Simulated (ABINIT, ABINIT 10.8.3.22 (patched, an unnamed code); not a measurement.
## Converging GW for AlP (P6_3mc) in ABINIT

Aim: raise bands and screening cutoff together for AlP (P6_3mc) and follow gap and time.

Main program and level: ABINIT 10.8.3.22 (patched build); LDA and many-body steps on it, plane waves.

## 1. The starting structure

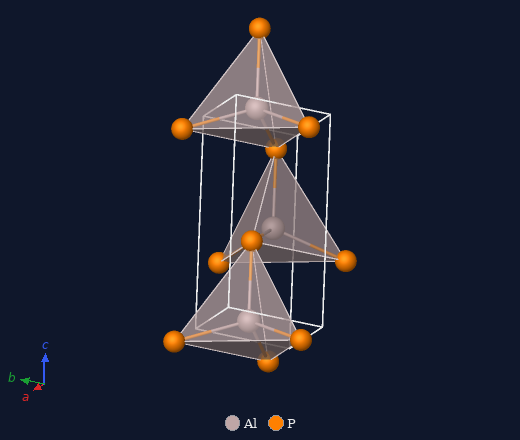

The cell as given, from a free direction (aluminium light grey, phosphorus orange). Some periodic images of atoms are drawn too.

As a file:

```cif
data_structure
_symmetry_space_group_name_H-M 'P6_3mc'
_symmetry_Int_Tables_number 186
_cell_length_a 3.8635
_cell_length_b 3.8635
_cell_length_c 6.3414
_cell_angle_alpha 90.000
_cell_angle_beta 90.000
_cell_angle_gamma 120.000
_cell_volume 81.97
loop_
_atom_site_label
_atom_site_type_symbol
_atom_site_symmetry_multiplicity
_atom_site_Wyckoff_symbol
_atom_site_fract_x
_atom_site_fract_y
_atom_site_fract_z
_atom_site_occupancy
Al1 Al 2 b 0.33333 0.66667 0.00007 1
P1 P 2 b 0.33333 0.66667 0.37493 1
```

The cell and positions are those that the Materials Project relaxed with its own functionals (PBE, PBE+U or r2SCAN), kept fixed. This is not the form that AlP usually takes at ambient conditions.

## 2. Empty states on the mesh, 3×3×2 mesh, 212 bands

This step: ABINIT 10.8.3.22 (patched build); DFT, LDA, plane waves, norm-conserving pseudopotentials.

The sums over transitions need many empty states on a uniform mesh; this step solves for them.

Input file run.abi:

```
acell 3*1.0 Angstrom
rprim 
  3.863482788917 0.000000000021 0.000000000000
  -1.931741394477 3.345874242275 0.000000000000
  0.000000000000 0.000000000000 6.341443150000
ntypat 2
znucl 13 15
natom 4
typat 1 1 2 2
xred 
  0.333333333333 0.666666666667 0.000069000000
  0.666666666667 0.333333333333 0.500069000000
  0.333333333333 0.666666666667 0.374931000000
  0.666666666667 0.333333333333 0.874931000000
pp_dirpath "pseudos"
pseudos "Al.upf, P.upf"
ecut 18
ngkpt 3 3 2
nshiftk 1
shiftk 0 0 0
kptopt 1
chksymbreak 0
iscf -2
irdden 1
istwfk *1
nband 212
nbdbuf 18
tolwfr 1e-09
nstep 60
prtvol 0
indata_prefix "in"
outdata_prefix "out"
tmpdata_prefix "tmp"
```

Command:

```bash
abinit run.abi > log
```

Numbers of over 12 decimals in the logs are rounded to 6 here.

The program printed:

```text
.Version 10.8.3.22 of ABINIT. v10.8.2 released Aug 2026.

 Symmetries : space group P6_3 m c (#186); Bravais hP (primitive hexag.)
[... echo of the input left out ...]
== DATASET  1 ==================================================================
-   mpi_nproc: 1, omp_nthreads: -1 (-1 if OMP is not activated)

--- !DatasetInfo
iteration_state: {dtset: 1, }
dimensions: {natom: 4, nkpt: 6, mband: 212, nsppol: 1, nspinor: 1, nspden: 1, mpw: 2040, }
cutoff_energies: {ecut:  18.0, pawecutdg:  -1.0, }
[...]
3.50255    3.50255    3.51463    3.52557    3.52859    3.52859    3.53266    3.55053
   3.55053    3.57129    3.57129    3.57876    3.57876    3.58737    3.61356    3.61357
   3.61509    3.65770    3.65801    3.66274
 prteigrs : prtvol=0 or 1, do not print more k-points.

== END DATASET(S) ==============================================================
================================================================================

 -outvars: echo values of variables after computation  --------
            nband         212
             nkpt           6
          spgroup         186
 [... the other variables as echoed above ...]

 Calculation completed.
```

Wall time 90 s (1 MPI rank of Arm Neoverse V1, shared host); peak memory 0.1 GiB.

This step gave:

| Quantity | Value |
| --- | --- |
| gap | 2.102 eV |
| k of the valence top | 0, 0, 0 |
| k of the conduction bottom | 0.3333, 0.3333, 0 |
| least direct gap | 2.257 eV |
| k points computed | 6 |
| lowest point of the top converged band, above the valence top | 89.5883 eV |

On this mesh the gap is 2.102 eV.

The density comes from a self-consistent run that is not shown.

## 3. Screening, 3×3×2 mesh, 31 bands, screening to 62.6 eV

The RPA dielectric matrix is built and inverted for each q.

This step: RPA screening on LDA, plane waves, norm-conserving pseudopotentials.

run.abi: that of step 2 with these lines changed.

```diff
@@ -22,10 +22,11 @@
 chksymbreak 0
-iscf -2
-irdden 1
 istwfk *1
-nband 212
-nbdbuf 18
-tolwfr 1e-09
-nstep 60
-prtvol 0
+occopt 1
+irdwfk 1
+optdriver 3
+nband 31
+ecuteps 2.3
+inclvkb 2
+awtr 1
+symchi 1
 indata_prefix "in"
```

Command:

```bash
abinit run.abi > log
```

The program printed:

```text
.Version 10.8.3.22 of ABINIT. v10.8.2 released Aug 2026.

 Symmetries : space group P6_3 m c (#186); Bravais hP (primitive hexag.)
[... echo of the input left out ...]
== DATASET  1 ==================================================================
-   mpi_nproc: 1, omp_nthreads: -1 (-1 if OMP is not activated)

--- !DatasetInfo
iteration_state: {dtset: 1, }
dimensions: {natom: 4, nkpt: 6, mband: 31, nsppol: 1, nspinor: 1, nspden: 1, mpw: 2040, }
cutoff_energies: {ecut:  18.0, pawecutdg:  -1.0, }
electrons: {nelect:   1.60000000E+01, charge:   0.00000000E+00, occopt:   1.00000000E+00, tsmear:   1.00000000E-02, }

 SCREENING: Calculation of the susceptibility and dielectric matrices

 Based on a program developped by R.W. Godby, V. Olevano, G. Onida, and L. Reining.
 Incorporated in ABINIT by V. Olevano, G.-M. Rignanese, and M. Torrent.
.Using double precision arithmetic ; gwpc =  8

[... cell and pseudopotentials left out ...]
--------------------------------------------------------------------------------

 ==== K-mesh for the wavefunctions ====
 Number of points in the irreducible wedge :     6
[... list of points left out ...]
 Together with 12 symmetry operations and time-reversal symmetry
 yields    18 points in the full Brillouin Zone.

 ==== Q-mesh for the screening function ====
 Number of points in the irreducible wedge :     6
[... list of points left out ...]
 Together with 12 symmetry operations and time-reversal symmetry
 yields    18 points in the full Brillouin Zone.

 setmesh: FFT mesh size selected  =    18x   18x   32
          total number of points  =        10368

 vcoul_init : cutoff-mode = AUXILIARY_FUNCTION
 q-points for optical limit:   1
     1)      0.000010    0.000020    0.000030

- screening: taking advantage of time-reversal symmetry
- Maximum band index for partially occupied states nbvw = 8
- Remaining bands to be divided among processors   nbcw = 23
- Number of bands treated by each node ~23

 Number of electrons calculated from density =   16.0000; Expected =   16.0000
 average of density, n =  0.028923
 r_s =    2.0209
 omega_plasma =   16.4051 [eV]

 calculating chi0 at frequencies [eV] :
  1    0.000000E+00    0.000000E+00
  2    0.000000E+00    1.640510E+01

--------------------------------------------------------------------------------
  q-point number  1        q = ( 0.000000, 0.000000, 0.000000) [r.l.u.]
--------------------------------------------------------------------------------
[... chi0 elements left out ...]
 For q-point:  0.000010 0.000020 0.000030
  dielectric constant =  11.8353
  dielectric constant without local fields =  13.5483

  Average fulfillment of the sum rule on Im[epsilon] for q-point    1 :     50.47  [%]
[... wings left out ...]
  q-point number  2        q = ( 0.333333, 0.000000, 0.000000) [r.l.u.]
--------------------------------------------------------------------------------
[... chi0 elements left out ...]
  Average fulfillment of the sum rule on Im[epsilon] for q-point    2 :     62.62  [%]

 [... 4 further q-points ...]
```

Run time: 4.6 s. Hardware: 1 MPI rank; peak memory 0.09 GiB.

Numbers from this step:

- ε∞ with local fields, on this mesh, along the program's q direction: 11.84
- the same without local fields: 13.55
- plasma frequency: 16.41 eV
- plane waves in the screening matrix: 99

Local fields lower ε∞ by 13 %. On a Γ-centred mesh this coarse the value itself is usually too large, while a short band sum pulls it down.

## 4. 31 bands, 62.6 eV

The self-energy is evaluated for the states that the input lists, and the levels follow from it, in one-shot runs by the linearised quasiparticle equation.

This step: G0W0 on LDA, plane waves, norm-conserving pseudopotentials.

run.abi: that of step 3 with these lines changed.

```diff
@@ -25,8 +25,17 @@
 irdwfk 1
-optdriver 3
+optdriver 4
 nband 31
+gwcalctyp 0
+ecutsigx 18
+symsigma 1
+nkptgw 2
+kptgw 
+  0.0000000000 0.0000000000 0.0000000000
+  0.3333333333 0.3333333333 0.0000000000
+bdgw 
+  7 10
+  6 11
 ecuteps 2.3
-inclvkb 2
-awtr 1
-symchi 1
+irdscr 1
+ppmodel 1
 indata_prefix "in"
```

Command:

```bash
abinit run.abi > log
```

The program printed:

```text
.Version 10.8.3.22 of ABINIT. v10.8.2 released Aug 2026.

 Symmetries : space group P6_3 m c (#186); Bravais hP (primitive hexag.)
[... echo of the input left out ...]
== DATASET  1 ==================================================================
-   mpi_nproc: 1, omp_nthreads: -1 (-1 if OMP is not activated)

--- !DatasetInfo
iteration_state: {dtset: 1, }
dimensions: {natom: 4, nkpt: 6, mband: 31, nsppol: 1, nspinor: 1, nspden: 1, mpw: 2040, }
cutoff_energies: {ecut:  18.0, pawecutdg:  -1.0, }
electrons: {nelect:   1.60000000E+01, charge:   0.00000000E+00, occopt:   1.00000000E+00, tsmear:   1.00000000E-02, }

 SIGMA: Calculation of the GW corrections

 Based on a program developped by R.W. Godby, V. Olevano, G. Onida, and L. Reining.
 Incorporated in ABINIT by V. Olevano, G.-M. Rignanese, and M. Torrent.
.Using double precision arithmetic ; gwpc =  8

[... cell and pseudopotentials left out ...]
--------------------------------------------------------------------------------

 ==== K-mesh for the wavefunctions ====
 Number of points in the irreducible wedge :     6
[... list of points left out ...]
 Together with 12 symmetry operations and time-reversal symmetry
 yields    18 points in the full Brillouin Zone.

 ==== Q-mesh for screening function ====
 Number of points in the irreducible wedge :     6
[... list of points left out ...]
 Together with 12 symmetry operations and time-reversal symmetry
 yields    18 points in the full Brillouin Zone.

 vcoul_init : cutoff-mode = AUXILIARY_FUNCTION
 q-points for optical limit:   1
     1)      0.000010    0.000020    0.000030
 setmesh: FFT mesh size selected  =    27x   27x   48
          total number of points  =        34992

 Number of electrons calculated from density =   16.0000; Expected =   16.0000
 average of density, n =  0.028923
 r_s =    2.0209
 omega_plasma =   16.4051 [eV]

 === KS Band Gaps ===
  >>>> For spin  1
   Minimum direct gap =   2.2566 [eV], located at k-point      :   0.0000  0.0000  0.0000
   Fundamental gap    =   2.1020 [eV], Top of valence bands at :   0.0000  0.0000  0.0000
                                       Bottom of conduction at :   0.3333  0.3333  0.0000
 SIGMA fundamental parameters:
 PLASMON POLE MODEL  1
 number of plane-waves for SigmaX                 1985
 number of plane-waves for SigmaC and W             99
 number of plane-waves for wavefunctions          1985
 number of bands                                    31
 number of independent spin polarizations            1
 number of spinorial components                      1
 number of k-points in IBZ                           6
 number of q-points in IBZ                           6
 number of symmetry operations                      12
 number of k-points in BZ                           18
 number of q-points in BZ                           18
 number of frequencies for dSigma/dE                 9
 frequency step for dSigma/dE [eV]                0.25
 number of omega for Sigma on real axis              0
 max omega for Sigma on real axis  [eV]           0.00
 zcut for avoiding poles [eV]                     0.10

 EPSILON^-1 parameters (SCR file):
 dimension of the eps^-1 matrix on file             99
 dimension of the eps^-1 matrix used                99
 number of plane-waves for wavefunctions          1985
 number of bands                                    31
 number of q-points in IBZ                           6
 number of frequencies                               2
 number of real frequencies                          1
 number of imag frequencies                          1

 matrix elements of self-energy operator (all in [eV])

 Perturbative Calculation

--- !SelfEnergy_ee
iteration_state: {dtset: 1, }
kpoint     : [   0.000,    0.000,    0.000, ]
spin       : 1
KS_gap     :    2.257
QP_gap     :    3.158
Delta_QP_KS:    0.902
data: !SigmaeeData |
     Band     E0 <VxcDFT>   SigX SigC(E0)      Z dSigC/dE  Sig(E)    E-E0       E
        7   4.125 -11.863 -14.118   2.483   0.779  -0.284 -11.686   0.177   4.303
        8   4.125 -11.863 -14.118   2.483   0.779  -0.284 -11.686   0.177   4.303
        9   6.382  -9.607  -5.102  -3.148   0.795  -0.258  -8.527   1.079   7.461
       10   7.173 -10.176  -5.506  -3.283   0.793  -0.262  -9.077   1.099   8.272

--- !SelfEnergy_ee
iteration_state: {dtset: 1, }
kpoint     : [   0.333,    0.333,    0.000, ]
spin       : 1
KS_gap     :    4.560
QP_gap     :    5.479
Delta_QP_KS:    0.919
data: !SigmaeeData |
     Band     E0 <VxcDFT>   SigX SigC(E0)      Z dSigC/dE  Sig(E)    E-E0       E
        6   1.501 -10.566 -13.352   2.791   0.766  -0.306 -10.562   0.004   1.505
        7   1.501 -10.566 -13.352   2.791   0.766  -0.306 -10.562   0.004   1.505
        8   1.667 -10.640 -13.428   2.759   0.767  -0.303 -10.662  -0.022   1.645
        9   6.227  -8.291  -4.201  -2.978   0.806  -0.240  -7.394   0.897   7.124
       10  10.133 -10.702  -5.455  -3.509   0.777  -0.288  -9.353   1.349  11.482
       11  10.133 -10.702  -5.455  -3.509   0.777  -0.288  -9.353   1.349  11.482

== END DATASET(S) ==============================================================
================================================================================

 -outvars: echo values of variables after computation  --------
           etotal      0.0000000000E+00
            nband          31
             nkpt           6
          spgroup         186
 [... the other variables as echoed above ...]

 Calculation completed.
```

Run time: 3.3 s. Hardware: 1 MPI rank; peak memory 0.1 GiB.

Numbers from this step:

```
G0W0 gap on the points computed              : 2.821 eV
starting gap on the mesh                     : 2.102 eV
k of the valence top                         : 0, 0, 0
k of the conduction bottom                   : 0.3333, 0.3333, 0
Z at the valence top                         : 0.779
Z at the conduction bottom                   : 0.806
least direct G0W0 gap on the computed points : 3.158 eV
```

The gap on the mesh goes from 2.10 eV to 2.82 eV, a correction of +0.72 eV.

## 5. Screening, 3×3×2 mesh, 83 bands, screening to 114.3 eV

This step: RPA screening on LDA, plane waves, norm-conserving pseudopotentials.

run.abi: that of step 4 with these lines changed.

```diff
@@ -25,17 +25,8 @@
 irdwfk 1
-optdriver 4
-nband 31
-gwcalctyp 0
-ecutsigx 18
-symsigma 1
-nkptgw 2
-kptgw 
-  0.0000000000 0.0000000000 0.0000000000
-  0.3333333333 0.3333333333 0.0000000000
-bdgw 
-  7 10
-  6 11
-ecuteps 2.3
-irdscr 1
-ppmodel 1
+optdriver 3
+nband 83
+ecuteps 4.2
+inclvkb 2
+awtr 1
+symchi 1
 indata_prefix "in"
```

Command:

```bash
abinit run.abi > log
```

The program printed:

```text
.Version 10.8.3.22 of ABINIT. v10.8.2 released Aug 2026.

 Symmetries : space group P6_3 m c (#186); Bravais hP (primitive hexag.)
[... echo of the input left out ...]
== DATASET  1 ==================================================================
-   mpi_nproc: 1, omp_nthreads: -1 (-1 if OMP is not activated)

--- !DatasetInfo
iteration_state: {dtset: 1, }
dimensions: {natom: 4, nkpt: 6, mband: 83, nsppol: 1, nspinor: 1, nspden: 1, mpw: 2040, }
cutoff_energies: {ecut:  18.0, pawecutdg:  -1.0, }
electrons: {nelect:   1.60000000E+01, charge:   0.00000000E+00, occopt:   1.00000000E+00, tsmear:   1.00000000E-02, }

 SCREENING: Calculation of the susceptibility and dielectric matrices

 Based on a program developped by R.W. Godby, V. Olevano, G. Onida, and L. Reining.
 Incorporated in ABINIT by V. Olevano, G.-M. Rignanese, and M. Torrent.
.Using double precision arithmetic ; gwpc =  8

[... cell and pseudopotentials left out ...]
--------------------------------------------------------------------------------

 ==== K-mesh for the wavefunctions ====
 Number of points in the irreducible wedge :     6
[... list of points left out ...]
 Together with 12 symmetry operations and time-reversal symmetry
 yields    18 points in the full Brillouin Zone.

 ==== Q-mesh for the screening function ====
 Number of points in the irreducible wedge :     6
[... list of points left out ...]
 Together with 12 symmetry operations and time-reversal symmetry
 yields    18 points in the full Brillouin Zone.

 setmesh: FFT mesh size selected  =    18x   18x   36
          total number of points  =        11664

 vcoul_init : cutoff-mode = AUXILIARY_FUNCTION
 q-points for optical limit:   1
     1)      0.000010    0.000020    0.000030

- screening: taking advantage of time-reversal symmetry
- Maximum band index for partially occupied states nbvw = 8
- Remaining bands to be divided among processors   nbcw = 75
- Number of bands treated by each node ~75

 Number of electrons calculated from density =   16.0000; Expected =   16.0000
 average of density, n =  0.028923
 r_s =    2.0209
 omega_plasma =   16.4051 [eV]

 calculating chi0 at frequencies [eV] :
  1    0.000000E+00    0.000000E+00
  2    0.000000E+00    1.640510E+01

--------------------------------------------------------------------------------
  q-point number  1        q = ( 0.000000, 0.000000, 0.000000) [r.l.u.]
--------------------------------------------------------------------------------
[... chi0 elements left out ...]
 For q-point:  0.000010 0.000020 0.000030
  dielectric constant =  11.8394
  dielectric constant without local fields =  13.5567

  Average fulfillment of the sum rule on Im[epsilon] for q-point    1 :     76.22  [%]
[... wings left out ...]
  q-point number  2        q = ( 0.333333, 0.000000, 0.000000) [r.l.u.]
--------------------------------------------------------------------------------
[... chi0 elements left out ...]
  Average fulfillment of the sum rule on Im[epsilon] for q-point    2 :     80.37  [%]

 [... 4 further q-points ...]
```

Wall time 15 s (1 MPI rank); peak memory 0.16 GiB.

This step gave:

| Item | Value |
| --- | --- |
| ε∞ with local fields, on this mesh, along the program's q direction | 11.84 |
| the same without local fields | 13.56 |
| plasma frequency | 16.41 eV |
| plane waves in the screening matrix | 245 |

(Part 1 of 2 ends here.)

[Paths, hosts, dates, memory and timing lines, banners, echoed tables and standing remarks are left out of the program output.]

[Logs are printed without paths, hosts, clocks, repeated set-up lines and the standing remarks that a program may print on its own settings, such as how far it seeks lower states.]

[Runs of the session that timed out or met a known fault of the program may be left out.]

[Hosts, paths, dates, database ids (printed as entryN), source tags and the programs' standing remarks are cut or masked in the printed files.]

[G0W0 gaps are taken among the corrected bands and points alone; a level outside them can change the order at an edge.]

[Where the unnamed code stands beside ABINIT at settings called matched, ABINIT's density can come from a denser mesh and the files from another edition; pairs whose starting gaps differed by over 0.03 eV were left out, so agreement reads better than it is.]
